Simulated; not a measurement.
# Charge states of V_P in BP

A P vacancy (V_P) in BP (F4̄3m), in a supercell of 54 atoms. The total energies were computed with r²SCAN. Zero on the horizontal axis is the valence edge.

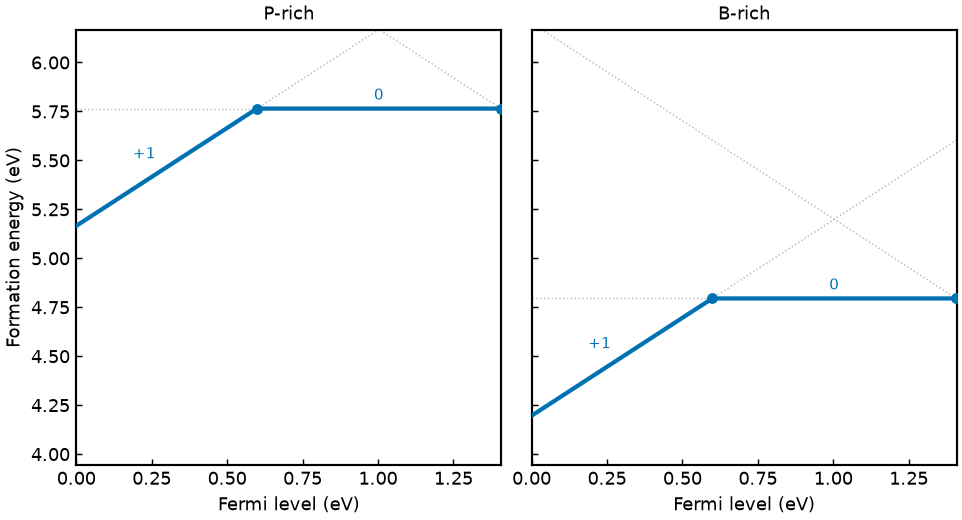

From the valence edge to the conduction edge the lowest charge state goes +1 → 0 → −1. The transition levels are ε(+1/0) = 0.60 eV and ε(0/−1) = 1.41 eV, counted from the valence edge. ε(0/−1) lies so close to a band edge that a cell of 54 atoms can't tell it from a shallow level. Going from P-rich to B-rich conditions lowers all formation energies by 0.97 eV and leaves the transition levels where they are. Dotted lines continue the other charge states. Compounds other than the host aren't considered in these limits. Charge states from +3 to −1 were run. In charge states +3 and +2 carriers would sit in a band of the host, so they are left out. Charged states carry corrections for the periodic images and the potential's zero, of up to 0.64 eV. The gap is 1.41 eV in r²SCAN, as a rule still less than the measured one.

Measured cost of this study's runs, whether or not they are used above, all on 4 threads of Arm Neoverse V2, shared host:

| run | level | formula | atoms | charge | k-mesh | cutoff | runs | wall time |
| --- | --- | --- | --- | --- | --- | --- | --- | --- |
| relaxation of atoms | r2SCAN | B27P26 | 53 | -1 to +3 | 2×2×2 | 500 eV | 3 | 1.7 to 2.9 min each |
| relaxation of atoms | r2SCAN, spin-polarised | B27P26 | 53 | -1 to +3 | 2×2×2 | 500 eV | 4 | 4.5 to 6.6 min each |
| relaxation of atoms | r2SCAN | BP | 2 | 0 | 6×6×6 | 500 eV | 1 | 0.9 s |
| SCF, from a saved state | r2SCAN | B27P26 | 53 | -1 to +3 | 2×2×2 | 500 eV | 3 | 18 to 21 s each |
| SCF, from a saved state | r2SCAN, spin-polarised | B27P26 | 53 | 0 | 2×2×2 | 500 eV | 6 | 87 s to 1.7 min each |
| SCF and fields at the nuclei, from a saved state | r2SCAN, spin-polarised | B27P26 | 53 | -1 to +3 | 2×2×2 | 500 eV | 4 | 43 to 47 s each |
| SCF and bands | r2SCAN | BP | 2 | 0 | 6×6×6 | 500 eV | 1 | 1.5 s |
| place-levels (post-processing) | r2SCAN | B27P26 | 53 | 0 | – | – | 1 | 0.65 s |

Each time is that of one step. Some steps read the files of earlier runs, which need not all be listed here.
